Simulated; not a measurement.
# Al2H2 (triplet): the correlation ladder at distance Al1–Al2 = 2.300 Å, 6-31G

How much of the correlation energy of Al2H2 (triplet) does each wave-function method recover here?

Computed with an electronic-structure code, Gaussian basis. Level: 6-31G, core rule «outside noble gas», up to 10 orbitals frozen.

The runs, in order: UHF; CCSD(T) on ROHF; CCSD(T) on UHF; BCCD(T) on ROHF; CISD; CCSDT(Q) on ROHF; CCSDT(Q) on UHF; CISDTQ; CASSCF and MRCISD+Q, 4 electrons in 4 orbitals; CASSCF and NEVPT2, 4 electrons in 4 orbitals; CASSCF and MRCISD+Q, 8 electrons in 10 orbitals; CASSCF and NEVPT2, 8 electrons in 10 orbitals; Full CI.

20 further runs of the same task are left out: 16 that didn't finish, 4 set aside as unsound or not needed.

## (1) The geometry

The geometry derives from a PBE0/def2-TZVP stationary point (not a proven minimum). One bond is set to the value named and the two fragments are kept rigid.

4 atoms, charge 0, spin multiplicity 3.

Atoms are counted from 1 here; the program's logs count them from 0.

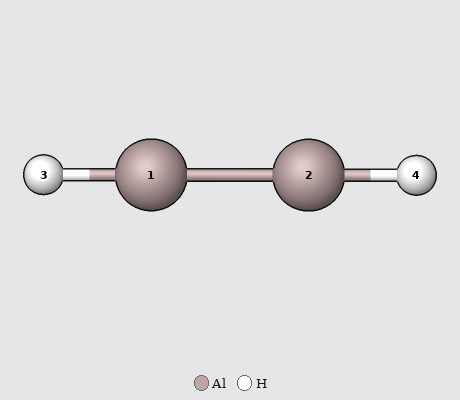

The geometry (aluminium light grey, hydrogen white); atoms are numbered from 1 in the order of the file.

In the tables R marks a restricted open-shell determinant and U an unrestricted one; 'valence' is the active space of 8 electrons in 10 orbitals; 'pair' is the active space of 4 electrons in 4 orbitals; energies count from the table's Hartree-Fock row.

## (2) UHF

File in.yaml:

```yaml
crystal:
  periodic: [false, false, false]
  atoms:
    - {symbol: Al, position_ang: [0.000000, 0.000000, 1.150006]}
    - {symbol: Al, position_ang: [0.000000, 0.000000, -1.150006]}
    - {symbol: H, position_ang: [0.000000, 0.000000, 2.724549]}
    - {symbol: H, position_ang: [0.000000, 0.000000, -2.724549]}
basis:
  gaussian: {orbitals: 6-31G}
magnetization: {spin_polarized: true, initial_magnetization: 2}
hamiltonian: {xc: hf}
output: {orbitals: {seedname: orbitals}}
```

Started as:

```
> dft run in.yaml --threads 1 --pin off --events-out ev --progress --plain --max-ram 2393MiB
```

The program printed:

```text
Functional definition: HF
  name "HF"
  cite "Fock, Z. Phys. 61, 126 (1930) doi:10.1007/BF01340294"
  parent pbe
  exchange = exact_x
  correlation = 0
340 factors; integrals over basis functions are off by at most 1.3e-4 eV
mean field evaluation 1: about -13192.9178 eV, gradient 6.1e0 eV
mean field evaluation 2: about -13192.9356 eV, gradient 6.1e0 eV
mean field evaluation 4: about -13193.6365 eV, gradient 6.3e-1 eV
mean field evaluation 8: about -13193.6501 eV, gradient 8.9e-4 eV
mean field evaluation 16: about -13193.6099 eV, gradient 4.9e-1 eV
mean field evaluation 32: about -13193.6485 eV, gradient 2.2e-1 eV
mean field -13193.65006913 eV, -484.8576970631 hartree, gradient 1.8e-5 eV, S^2 2.025719; 0 other end points of the search recorded, 0 dependent functions left out
reference -13193.65006913 eV, -484.8576970631 hartree; 15, 13 occupied and 15, 17 virtual orbitals, 340 factors
Total energy: -13193.65006913 eV, -484.8576970631 hartree
```

It took 0.42 s on 1 thread of Arm Neoverse N1, shared host.

From the report: ⟨S²⟩ of the determinant 2.026 (pure triplet: 2.00).

## (3) CCSD(T) on ROHF

in.yaml: that of step 2 with these lines changed.

```diff
@@ -9,4 +9,3 @@
   gaussian: {orbitals: 6-31G}
-magnetization: {spin_polarized: true, initial_magnetization: 2}
-hamiltonian: {xc: hf}
-output: {orbitals: {seedname: orbitals}}
+magnetization: {spin_polarized: false, initial_magnetization: 2}
+correlation: {method: ccsd_t, electrons: outside_noble_gas}
```

Launched as before.

The program printed:

```text
Functional definition: HF
  name "HF"
  cite "Fock, Z. Phys. 61, 126 (1930) doi:10.1007/BF01340294"
  parent pbe
  exchange = exact_x
  correlation = 0
340 factors; integrals over basis functions are off by at most 1.3e-4 eV
mean field evaluation 1: about -13192.9129 eV, gradient 8.2e0 eV
mean field evaluation 2: about -13192.9259 eV, gradient 8.3e0 eV
mean field evaluation 4: about -13193.5586 eV, gradient 3.8e-1 eV
mean field evaluation 8: about -13193.5604 eV, gradient 2.0e-4 eV
mean field evaluation 16: about -13192.5705 eV, gradient 3.4e0 eV
mean field evaluation 32: about -13191.2689 eV, gradient 9.3e-1 eV
mean field evaluation 64: about -13191.2766 eV, gradient 1.9e-3 eV
mean field -13193.56040240 eV, -484.8544018718 hartree, gradient 2.7e-6 eV, S^2 2.000000; 5 other end points of the search recorded, 0 dependent functions left out
mean field evaluation 96: about -13193.6493 eV, gradient 1.2e-1 eV
determinant -13193.56040240 eV, -484.8544018718 hartree, with singles and doubles -13195.84008815 eV, -484.9381787777 hartree
determinant -13191.30119475 eV, -484.7713775220 hartree, with singles and doubles -13193.35944771 eV, -484.8470169232 hartree
determinant -13191.27658620 eV, -484.7704731746 hartree, with singles and doubles -13193.58005600 eV, -484.8551241284 hartree
determinant -13190.34828808 eV, -484.7363588478 hartree, with singles and doubles -13193.14566097 eV, -484.8391604053 hartree
10 core orbitals not correlated: weight in the atoms' cores, before any rotation towards them, 1.000 or more for the frozen orbitals, at most 0.000 for the correlated occupied ones
reference -13193.56040240 eV, -484.8544018718 hartree; 5, 3 occupied and 15, 17 virtual orbitals, 340 factors
second order -1.56194327 eV of doubles, -0.03834984 eV of singles
cycle   1  -2.27956889 eV  change    1.2e-4 eV  update   3.1e-4
cycle   2  -2.27951068 eV  change    5.8e-5 eV  update   1.9e-4
cycle   3  -2.27951007 eV  change    6.1e-7 eV  update   7.7e-5
cycle   4  -2.27953766 eV  change   -2.8e-5 eV  update   2.5e-5
cycle   5  -2.27954999 eV  change   -1.2e-5 eV  update   6.0e-6
cycle   6  -2.27955436 eV  change   -4.4e-6 eV  update   2.0e-6
perturbative correction -0.05118739 eV, -0.0018811020 hartree
Total energy: -13195.89114416 eV, -484.9400550516 hartree
```

Wall time 1.2 s (1 thread of Arm Neoverse N1, shared host).

From the report: correlation -2.3307 eV; T1 0.024; largest double amplitude 0.10.

## (4) CCSD(T) on UHF

in.yaml: that of step 3 with these lines changed.

```diff
@@ -9,3 +9,3 @@
   gaussian: {orbitals: 6-31G}
-magnetization: {spin_polarized: false, initial_magnetization: 2}
+magnetization: {spin_polarized: true, initial_magnetization: 2}
 correlation: {method: ccsd_t, electrons: outside_noble_gas}
```

The command is unchanged.

The program printed:

```text
Functional definition: HF
  name "HF"
  cite "Fock, Z. Phys. 61, 126 (1930) doi:10.1007/BF01340294"
  parent pbe
  exchange = exact_x
  correlation = 0
340 factors; integrals over basis functions are off by at most 1.3e-4 eV
mean field evaluation 1: about -13192.9178 eV, gradient 6.1e0 eV
mean field evaluation 2: about -13192.9356 eV, gradient 6.1e0 eV
mean field evaluation 4: about -13193.6365 eV, gradient 6.3e-1 eV
mean field evaluation 8: about -13193.6501 eV, gradient 8.9e-4 eV
mean field evaluation 16: about -13193.6126 eV, gradient 6.2e-1 eV
mean field evaluation 32: about -13191.4189 eV, gradient 4.5e-2 eV
mean field evaluation 64: about -13191.3806 eV, gradient 9.8e-2 eV
mean field evaluation 96: about -13191.4325 eV, gradient 1.8e-1 eV
mean field -13193.65006913 eV, -484.8576970631 hartree, gradient 1.2e-6 eV, S^2 2.025719; 5 other end points of the search recorded, 0 dependent functions left out
determinant -13193.65006913 eV, -484.8576970631 hartree, with singles and doubles -13195.84180695 eV, -484.9382419428 hartree
determinant -13191.41896392 eV, -484.7757054592 hartree, with singles and doubles -13193.35798740 eV, -484.8469632577 hartree
determinant -13191.37693147 eV, -484.7741607950 hartree, with singles and doubles -13193.58262035 eV, -484.8552183664 hartree
determinant -13190.45719072 eV, -484.7403609458 hartree, with singles and doubles -13193.09482840 eV, -484.8372923430 hartree
10 core orbitals not correlated: weight in the atoms' cores, before any rotation towards them, 1.000 or more for the frozen orbitals, at most 0.000 for the correlated occupied ones
reference -13193.65006913 eV, -484.8576970631 hartree; 5, 3 occupied and 15, 17 virtual orbitals, 340 factors
second order -1.53669061 eV of doubles, -0.00000000 eV of singles
cycle   1  -2.19166642 eV  change    7.1e-5 eV  update   4.3e-4
cycle   2  -2.19164274 eV  change    2.4e-5 eV  update   2.6e-4
cycle   3  -2.19164842 eV  change   -5.7e-6 eV  update   1.1e-4
cycle   4  -2.19167030 eV  change   -2.2e-5 eV  update   3.7e-5
cycle   5  -2.19169429 eV  change   -2.4e-5 eV  update   9.6e-6
cycle   6  -2.19170558 eV  change   -1.1e-5 eV  update   2.8e-6
cycle   7  -2.19170832 eV  change   -2.7e-6 eV  update   6.8e-7
perturbative correction -0.04922669 eV, -0.0018090475 hartree
Total energy: -13195.89100414 eV, -484.9400499059 hartree
```

Wall time 1.2 s (1 thread of Arm Neoverse N1, shared host).

From the report: ⟨S²⟩ of the determinant 2.026 (pure triplet: 2.00); correlation -2.2409 eV; T1 0.014; largest double amplitude 0.10.

## (5) BCCD(T) on ROHF

in.yaml: that of step 4 with these lines changed.

```diff
@@ -9,3 +9,3 @@
   gaussian: {orbitals: 6-31G}
-magnetization: {spin_polarized: true, initial_magnetization: 2}
-correlation: {method: ccsd_t, electrons: outside_noble_gas}
+magnetization: {spin_polarized: false, initial_magnetization: 2}
+correlation: {method: bccd_t, electrons: outside_noble_gas}
```

The command is unchanged.

The program printed:

```text
Functional definition: HF
  name "HF"
  cite "Fock, Z. Phys. 61, 126 (1930) doi:10.1007/BF01340294"
  parent pbe
  exchange = exact_x
  correlation = 0
340 factors; integrals over basis functions are off by at most 1.3e-4 eV
mean field evaluation 1: about -13192.9129 eV, gradient 8.2e0 eV
mean field evaluation 2: about -13192.9259 eV, gradient 8.3e0 eV
mean field evaluation 4: about -13193.5586 eV, gradient 3.8e-1 eV
mean field evaluation 8: about -13193.5604 eV, gradient 2.0e-4 eV
mean field evaluation 16: about -13192.5705 eV, gradient 3.4e0 eV
mean field evaluation 32: about -13191.2689 eV, gradient 9.3e-1 eV
mean field evaluation 64: about -13191.2766 eV, gradient 1.9e-3 eV
mean field -13193.56040240 eV, -484.8544018718 hartree, gradient 2.7e-6 eV, S^2 2.000000; 5 other end points of the search recorded, 0 dependent functions left out
mean field evaluation 96: about -13193.6493 eV, gradient 1.2e-1 eV
determinant -13193.56040240 eV, -484.8544018718 hartree, with singles and doubles -13195.84008815 eV, -484.9381787777 hartree
determinant -13191.30119475 eV, -484.7713775220 hartree, with singles and doubles -13193.35944771 eV, -484.8470169232 hartree
determinant -13191.27658620 eV, -484.7704731746 hartree, with singles and doubles -13193.58005600 eV, -484.8551241284 hartree
determinant -13190.34828808 eV, -484.7363588478 hartree, with singles and doubles -13193.14566097 eV, -484.8391604053 hartree
10 core orbitals not correlated: weight in the atoms' cores, before any rotation towards them, 1.000 or more for the frozen orbitals, at most 0.000 for the correlated occupied ones
reference -13193.56040240 eV, -484.8544018718 hartree; 5, 3 occupied and 15, 17 virtual orbitals, 340 factors
second order -1.56194327 eV of doubles, -0.03834984 eV of singles
cycle   1  -2.28137804 eV  change   -1.7e-3 eV  update   4.5e-3
cycle   2  -2.27980458 eV  change    1.6e-3 eV  update   2.1e-3
cycle   3  -2.27900267 eV  change    8.0e-4 eV  update   1.0e-3
cycle   4  -2.27902856 eV  change   -2.6e-5 eV  update   2.8e-4
cycle   5  -2.27901249 eV  change    1.6e-5 eV  update   9.5e-5
cycle   6  -2.27899938 eV  change    1.3e-5 eV  update   3.5e-5
cycle   7  -2.27898772 eV  change    1.2e-5 eV  update   1.3e-5
cycle   8  -2.27898117 eV  change    6.5e-6 eV  update   4.7e-6
perturbative correction -0.05170311 eV, -0.0019000542 hartree
Total energy: -13195.89108668 eV, -484.9400529393 hartree
```

Run time: 1.4 s. Hardware: 1 thread of Arm Neoverse N1, shared host.

From the report: correlation -2.3307 eV; largest double amplitude 0.10.

## (6) CISD

in.yaml: that of step 5 with these lines changed.

```diff
@@ -10,2 +10,2 @@
 magnetization: {spin_polarized: false, initial_magnetization: 2}
-correlation: {method: bccd_t, electrons: outside_noble_gas}
+correlation: {active_space: {ras: {orbitals: [3, 2, 15], electrons: 8, max_holes: 2, max_particles: 2}, fixed_orbitals: true}}
```

The command is unchanged.

The program printed:

```text
Functional definition: HF
  name "HF"
  cite "Fock, Z. Phys. 61, 126 (1930) doi:10.1007/BF01340294"
  parent pbe
  exchange = exact_x
  correlation = 0
340 factors; integrals over basis functions are off by at most 1.3e-4 eV
mean field evaluation 1: about -13192.9129 eV, gradient 8.2e0 eV
mean field evaluation 2: about -13192.9259 eV, gradient 8.3e0 eV
mean field evaluation 4: about -13193.5586 eV, gradient 3.8e-1 eV
mean field evaluation 8: about -13193.5604 eV, gradient 2.0e-4 eV
mean field evaluation 16: about -13193.5495 eV, gradient 3.1e-1 eV
mean field -13193.56040240 eV, -484.8544018718 hartree, gradient 2.7e-6 eV, S^2 2.000000; 2 other end points of the search recorded, 0 dependent functions left out
reference -13193.56040240 eV, -484.8544018718 hartree; 15, 13 occupied and 15, 17 virtual orbitals, 340 factors
state -13195.72944878 eV, -484.9341128559 hartree
Total energy: -13195.72944878 eV, -484.9341128559 hartree
```

Wall time 1.9 s (1 thread of Arm Neoverse N1, shared host).

From the report: 2,698 determinants.

## (7) CCSDT(Q) on ROHF

in.yaml: that of step 6 with these lines changed.

```diff
@@ -10,2 +10,2 @@
 magnetization: {spin_polarized: false, initial_magnetization: 2}
-correlation: {active_space: {ras: {orbitals: [3, 2, 15], electrons: 8, max_holes: 2, max_particles: 2}, fixed_orbitals: true}}
+correlation: {method: ccsdt_q, electrons: outside_noble_gas}
```

Same command.

The program printed:

```text
Functional definition: HF
  name "HF"
  cite "Fock, Z. Phys. 61, 126 (1930) doi:10.1007/BF01340294"
  parent pbe
  exchange = exact_x
  correlation = 0
590 factors; integrals over basis functions are off by at most 1.3e-7 eV
mean field evaluation 1: about -13192.9120 eV, gradient 8.2e0 eV
mean field evaluation 2: about -13192.9257 eV, gradient 8.3e0 eV
mean field evaluation 4: about -13193.5586 eV, gradient 3.8e-1 eV
mean field evaluation 8: about -13193.5605 eV, gradient 2.0e-4 eV
mean field evaluation 16: about -13192.5708 eV, gradient 3.4e0 eV
mean field evaluation 32: about -13191.2693 eV, gradient 9.3e-1 eV
mean field evaluation 64: about -13191.2767 eV, gradient 2.0e-3 eV
mean field -13193.56054169 eV, -484.8544069907 hartree, gradient 2.8e-6 eV, S^2 2.000000; 5 other end points of the search recorded, 0 dependent functions left out
mean field evaluation 96: about -13193.6502 eV, gradient 8.9e-4 eV
determinant -13193.56054169 eV, -484.8544069907 hartree, with singles and doubles -13195.84021792 eV, -484.9381835470 hartree
determinant -13191.30131053 eV, -484.7713817770 hartree, with singles and doubles -13193.35956329 eV, -484.8470211705 hartree
determinant -13191.27668491 eV, -484.7704768021 hartree, with singles and doubles -13193.58016274 eV, -484.8551280507 hartree
determinant -13190.34838801 eV, -484.7363625201 hartree, with singles and doubles -13193.14577639 eV, -484.8391646469 hartree
10 core orbitals not correlated: weight in the atoms' cores, before any rotation towards them, 1.000 or more for the frozen orbitals, at most 0.000 for the correlated occupied ones
reference -13193.56054169 eV, -484.8544069907 hartree; 5, 3 occupied and 15, 17 virtual orbitals, 590 factors
second order -1.56194702 eV of doubles, -0.03834790 eV of singles
cycle   1  -2.03173775 eV  change   -4.3e-1 eV  update   7.3e-2
cycle   2  -2.32099345 eV  change   -2.9e-1 eV  update   3.6e-2
cycle   3  -2.34519428 eV  change   -2.4e-2 eV  update   1.1e-2
cycle   4  -2.35294901 eV  change   -7.8e-3 eV  update   4.8e-3
cycle   5  -2.35337547 eV  change   -4.3e-4 eV  update   1.7e-3
cycle   6  -2.35285611 eV  change    5.2e-4 eV  update   8.5e-4
cycle   7  -2.35297287 eV  change   -1.2e-4 eV  update   4.0e-4
cycle   8  -2.35326107 eV  change   -2.9e-4 eV  update   1.4e-4
cycle   9  -2.35325614 eV  change    4.9e-6 eV  update   5.6e-5
cycle  10  -2.35323396 eV  change    2.2e-5 eV  update   1.9e-5
cycle  11  -2.35323493 eV  change   -9.7e-7 eV  update   8.3e-6
cycle  12  -2.35323720 eV  change   -2.3e-6 eV  update   3.7e-6
cycle  13  -2.35323965 eV  change   -2.4e-6 eV  update   1.3e-6
cycle  14  -2.35323907 eV  change    5.8e-7 eV  update   5.0e-7
perturbative correction -0.00425404 eV, -0.0001563329 hartree
Total energy: -13195.91803480 eV, -484.9410432643 hartree
```

Run time: 5.5 s. Hardware: 1 thread of Arm Neoverse N1, shared host.

From the report: correlation -2.3575 eV; T1 0.024; largest double amplitude 0.11.

## (8) CCSDT(Q) on UHF

in.yaml: that of step 7 with these lines changed.

```diff
@@ -9,3 +9,3 @@
   gaussian: {orbitals: 6-31G}
-magnetization: {spin_polarized: false, initial_magnetization: 2}
+magnetization: {spin_polarized: true, initial_magnetization: 2}
 correlation: {method: ccsdt_q, electrons: outside_noble_gas}
```

The command is unchanged.

The program printed:

```text
Functional definition: HF
  name "HF"
  cite "Fock, Z. Phys. 61, 126 (1930) doi:10.1007/BF01340294"
  parent pbe
  exchange = exact_x
  correlation = 0
590 factors; integrals over basis functions are off by at most 1.3e-7 eV
mean field evaluation 1: about -13192.9168 eV, gradient 6.1e0 eV
mean field evaluation 2: about -13192.9355 eV, gradient 6.1e0 eV
mean field evaluation 4: about -13193.6366 eV, gradient 6.3e-1 eV
mean field evaluation 8: about -13193.6502 eV, gradient 8.9e-4 eV
mean field evaluation 16: about -13193.6115 eV, gradient 6.2e-1 eV
mean field evaluation 32: about -13191.4190 eV, gradient 4.5e-2 eV
mean field evaluation 64: about -13191.3765 eV, gradient 1.4e-1 eV
mean field evaluation 96: about -13191.4342 eV, gradient 2.5e-2 eV
mean field -13193.65020585 eV, -484.8577020877 hartree, gradient 1.2e-6 eV, S^2 2.025719; 5 other end points of the search recorded, 0 dependent functions left out
determinant -13193.65020585 eV, -484.8577020877 hartree, with singles and doubles -13195.84193695 eV, -484.9382467200 hartree
determinant -13191.41907868 eV, -484.7757096765 hartree, with singles and doubles -13193.35810306 eV, -484.8469675080 hartree
determinant -13191.37702983 eV, -484.7741644097 hartree, with singles and doubles -13193.58272706 eV, -484.8552222877 hartree
determinant -13190.45728959 eV, -484.7403645793 hartree, with singles and doubles -13193.09537841 eV, -484.8373125553 hartree
10 core orbitals not correlated: weight in the atoms' cores, before any rotation towards them, 1.000 or more for the frozen orbitals, at most 0.000 for the correlated occupied ones
reference -13193.65020585 eV, -484.8577020877 hartree; 5, 3 occupied and 15, 17 virtual orbitals, 590 factors
second order -1.53669450 eV of doubles, -0.00000000 eV of singles
cycle   1  -1.94976231 eV  change   -4.1e-1 eV  update   7.1e-2
cycle   2  -2.22862992 eV  change   -2.8e-1 eV  update   3.5e-2
cycle   3  -2.25306625 eV  change   -2.4e-2 eV  update   1.1e-2
cycle   4  -2.26224891 eV  change   -9.2e-3 eV  update   5.3e-3
cycle   5  -2.26365971 eV  change   -1.4e-3 eV  update   2.2e-3
cycle   6  -2.26331059 eV  change    3.5e-4 eV  update   1.1e-3
cycle   7  -2.26343430 eV  change   -1.2e-4 eV  update   4.6e-4
cycle   8  -2.26368408 eV  change   -2.5e-4 eV  update   1.5e-4
cycle   9  -2.26365950 eV  change    2.5e-5 eV  update   6.3e-5
cycle  10  -2.26363452 eV  change    2.5e-5 eV  update   2.1e-5
cycle  11  -2.26363668 eV  change   -2.2e-6 eV  update   9.0e-6
cycle  12  -2.26363998 eV  change   -3.3e-6 eV  update   3.9e-6
cycle  13  -2.26364287 eV  change   -2.9e-6 eV  update   1.4e-6
cycle  14  -2.26364256 eV  change    3.1e-7 eV  update   5.7e-7
perturbative correction -0.00424834 eV, -0.0001561238 hartree
Total energy: -13195.91809675 eV, -484.9410455412 hartree
```

Wall time 5 s (1 thread of Arm Neoverse N1, shared host).

From the report: ⟨S²⟩ of the determinant 2.026 (pure triplet: 2.00); correlation -2.2679 eV; T1 0.015; largest double amplitude 0.11.

## (9) CISDTQ

in.yaml: that of step 8 with these lines changed.

```diff
@@ -9,3 +9,3 @@
   gaussian: {orbitals: 6-31G}
-magnetization: {spin_polarized: true, initial_magnetization: 2}
-correlation: {method: ccsdt_q, electrons: outside_noble_gas}
+magnetization: {spin_polarized: false, initial_magnetization: 2}
+correlation: {active_space: {ras: {orbitals: [3, 2, 15], electrons: 8, max_holes: 4, max_particles: 4}, fixed_orbitals: true}}
```

The command is unchanged.

The program printed:

```text
Functional definition: HF
  name "HF"
  cite "Fock, Z. Phys. 61, 126 (1930) doi:10.1007/BF01340294"
  parent pbe
  exchange = exact_x
  correlation = 0
340 factors; integrals over basis functions are off by at most 1.3e-4 eV
mean field evaluation 1: about -13192.9129 eV, gradient 8.2e0 eV
mean field evaluation 2: about -13192.9259 eV, gradient 8.3e0 eV
mean field evaluation 4: about -13193.5586 eV, gradient 3.8e-1 eV
mean field evaluation 8: about -13193.5604 eV, gradient 2.0e-4 eV
mean field evaluation 16: about -13193.5495 eV, gradient 3.1e-1 eV
mean field -13193.56040240 eV, -484.8544018718 hartree, gradient 2.7e-6 eV, S^2 2.000000; 2 other end points of the search recorded, 0 dependent functions left out
reference -13193.56040240 eV, -484.8544018718 hartree; 15, 13 occupied and 15, 17 virtual orbitals, 340 factors
state -13195.91414888 eV, -484.9409004596 hartree
Total energy: -13195.91414888 eV, -484.9409004596 hartree
```

Wall time 14 s (1 thread of Arm Neoverse N1, shared host).

From the report: 244,078 determinants.

(Continued in part 2 of 2.)
